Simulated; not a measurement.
# Magnetic state of CrPdO2 from several starts, part 2 of 2

A self-consistent run ends on one state, which hangs on the start. Several orders of CrPdO2 are therefore started and their energies compared.

Plane-wave spin-polarised DFT; first run at PBEsol; each input names its own settings.

So far, largest site moment (μB): step 2 (order 1, typed as ferro +) 2.27; step 3 (start 2: antiferro q=(1/2,1/2,1/2) +−) 2.26.

In doubt: couplings from runs with rigid moments are approximate, which bears on exchange couplings and what follows from them.

## 4. Start 3: antiferro q=(0,1/2,1/2) +− (continued)

Level of this step: PBEsol; plane-wave spin-polarised DFT, collinear, default PAW files, self-consistent single point.

Site moment by atom:

```csv
atom,site moment (μB)
Cr1,2.21
Cr2,-2.21
Pd3,-0.02
Pd4,0.02
O5,0.00
O6,0.00
O7,0.00
O8,0.00
```

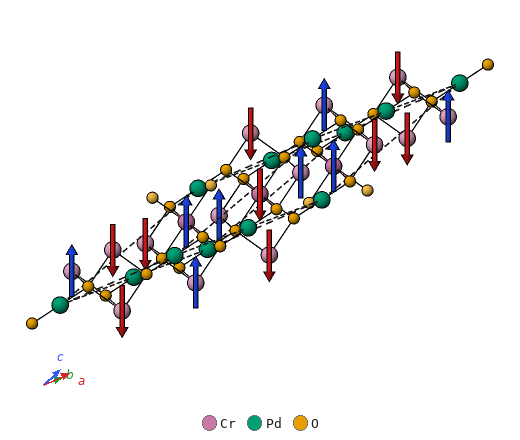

Site moment as arrows, the longest 2.21 μB. Up and down stand for the sign. Arrows give size and sign along the axis of quantisation, drawn up and down the page. The two directions have two colours. Some periodic images of atoms are drawn too.

The run ends antiferromagnetic, with moments up to 2.21 μB, 9.90 meV an atom below the first run in free energy.

## 5. Start 4: antiferro q=(0,0,1/2) +−

The density is converged from the given moments; the state reached depends on that start.

The cell is doubled to 8 atoms to hold this order.

This run holds the same structure in another cell (b 12.510 → 6.255 Å, c 12.158 → 12.510 Å, α 13.6 → 27.2°, β 23.8 → 27.2°).

The input, input.yaml:

```yaml
crystal:
  lattice:
    - [1.4720562901, 0.8498920953, 6.0193976397]
    - [-1.4720562901, 0.8498920953, 6.0193976397]
    - [0.0, -3.3995683814, 12.0387952794]
  atoms:
    - { symbol: Cr, position: [0.5, 0.5, 0.25], spin: 3.0 }
    - { symbol: Cr, position: [0.5, 0.5, 0.75], spin: -3.0 }
    - { symbol: Pd, position: [0.0, 0.0, 0.0] }
    - { symbol: Pd, position: [0.0, 0.0, 0.5] }
    - { symbol: O, position: [0.88867409, 0.88867409, 0.444337045] }
    - { symbol: O, position: [0.88867409, 0.88867409, 0.944337045] }
    - { symbol: O, position: [0.11132591, 0.11132591, 0.055662955] }
    - { symbol: O, position: [0.11132591, 0.11132591, 0.555662955] }
magnetization:
  spin_polarized: true
kpoints:
  mp_grid: { grid: [10, 10, 5] }
hamiltonian:
  xc: pbesol
scf:
  occupations: { method: fermi_dirac, width: 0.1 }
  lower_state_search: "off"
checkpoint:
  write: ground.run
  compress: false
  write_wavefunctions: false
  write_every: 100000
```

The run is started by

```console
$ dft run input.yaml --threads 2 --pin off --max-ram 5120MiB --backend cpu --events-out ev --progress --plain --runs-dir out
```

Numbers of over 12 decimals in the logs are rounded to 6 here.

What it wrote:

```text
[...]
Crystal: 8 atoms, lattice volume = 90.370 Å³
Basis set: ecut = 420 eV, 1759 PW (Γ), FFT grids on a1−a2, a2, −a1−a2+a3
Bands: 57, of which v1, the nominal top of the filled ones, is band 44 counted from 1 (43 counted from 0)
Symmetry: 4 space group operations
[...]
k-points: 141 of 500
[...]
Starting moments: Σ|m| = 6 μB on 2 of 8 sites
[...]
Per-site moments (μB) at R_I (Å): [(2.204774, 0.813365), (-2.204774, 0.813365), (-3.07724291598677e-17, 0.829267), (3.286041159918447e-17, 0.829267), (-0.00545363, 0.813365), (0.00545363, 0.813365), (-0.00545363, 0.813365), (0.00545363, 0.813365)]
Free energy (F): -22755.876530 eV
[...]
Internal energy: -22755.792388 eV  (E = F + TS)
E sigma→0 (E₀):  -22755.834459 eV
Entropy (-TS):   -0.084142 eV (-10.518 meV/atom)
Fermi energy:    13.631054 eV
[...]
[key lines of the parts left out:]
SCF converged after 12 iterations
Magnetization: 0.0000 μB (44.0000 up, 44.0000 down)
```

Elapsed: 18 s, on 2 threads of Arm Neoverse V2, shared host; peak memory 0.97 GiB.

The run ends antiferromagnetic, with moments up to 2.20 μB, 11.5 meV an atom below the first run in free energy.

## 6. Energies of the orders

Lowest of the starts tried; no proof of the ground state. Ranking, by row:

```csv
typed order,final state,order kept,energy over the lowest (meV an atom),energy (meV a magnetic atom),largest moment (μB),net moment (μB a cell),atoms
"antiferro q=(0,0,1/2) +-",antiferromagnetic,yes,0,0,2.205,0,8
"antiferro q=(0,1/2,1/2) +-",antiferromagnetic,yes,1.621,6.483,2.209,0,8
"antiferro q=(1/2,1/2,1/2) +-",antiferromagnetic,yes,9.158,36.63,2.264,0,8
ferro +,ferromagnetic,yes,11.52,46.09,2.274,2.766,4
```

## 7. Do the couplings give these energies?

Couplings from a run on the lowest state (rigid moments), the nearest shells, then any above a tenth of the largest J:

```csv
pair,distance (Å),mean J (meV),range within the shell (meV)
Cr–Cr,2.94,-3.56,0.015
Cr–Cr,5.10,-0.0501,0.13
Cr–Cr,5.89,-0.0800,0.081
Cr–Cr,6.25,0.0555,0.14
Cr–Cr,6.91,-0.561,0.14
Cr–Cr,7.51,0.0382,0.089
Cr–Cr,7.79,0.0129,0.059
Cr–Cr,8.59,-0.0906,0
```

With E = −Σ J e·e over ordered pairs, summed pair by pair out to 11.78 Å, the orders cost (meV a magnetic atom):

```csv
typed order,self-consistent,from the couplings
"antiferro q=(0,0,1/2) +-",0.0,0.0
"antiferro q=(0,1/2,1/2) +-",6.5,6.4
"antiferro q=(1/2,1/2,1/2) +-",36.6,28.1
ferro +,46.1,35.0
```

## 8. Summary of results

```yaml
lowest_state_found: antiferromagnetic (typed antiferro q=(0,0,1/2) +−)
largest_site_moment_in_that_state: 2.20 μB
net_moment_a_cell_in_that_state: 0 μB
next_state: antiferromagnetic, 6.48 meV a magnetic atom higher
```

In words: Of the runs that finished, the antiferromagnetic state from the start «antiferro q=(0,0,1/2) +−» lies lowest, with moments up to 2.20 μB, 6.5 meV a magnetic atom below the next, another antiferromagnetic state. The moments on Cr change by no more than 4 % between the orders, so they keep their size. A coupling run on the lowest state with moments reads a negative rotation (-2.3 meV a cell at q = (0.30, -0.30, 0.00) of its cell, a point of a coarse mesh), so another order, collinear or not, may lie lower; for orders in the ranking the self-consistent energies outweigh this reading. The couplings rank the orders as the self-consistent runs do; the largest miss is 11.1 meV, on an order at 46.1 meV. These are free energies at a smearing of 0.1 eV; extrapolated to zero width the step to the next state is 7.60 meV a magnetic atom.

What this leaves open: Only free energies at a smearing of 0.1 eV are compared; with states at the Fermi level the differences shift at zero width. Only 4 distinct end states were reached, which is no proof of the ground state: further patterns and wavevectors are not in the ranking. Computed site moments are spin alone, inside a sphere; measured ones hold the orbital part as well. The cell is a computed entry of a database, at its computed volume; whether it is the phase that this substance takes at low temperature was not checked, so the results belong to this structure alone. The program's own search for lower states was off in the run that this rests on. This state has no gap, for one spin at least. Whether the real crystal is a metal was not checked: correlation or a distortion that this level or cell lacks can open a gap in such compounds.

Computed beside measured:

```
        quantity  measured         PBEsol
moment (Cr) (μB)       2.2  2.20 (+0.2 %)
```

Measured values from arxiv:1403.2804 (2014).

**Verdict.** The moment is off by +0.2 %. No cell relaxation is part of this session.

[Logs and program files are shortened in this print: banners, set-up blocks, solver, clock and traceback lines can be left out without a mark of their own.]

[Logs are printed without paths, hosts, clocks, repeated set-up lines and the standing remarks that a program may print on its own settings, such as how far it seeks lower states.]

[Hosts, paths, dates, database ids (printed as entryN), source tags and the programs' standing remarks are cut or masked in the printed files.]

[Where a cell is said to come from a database of computed structures, the database is the Materials Project.]
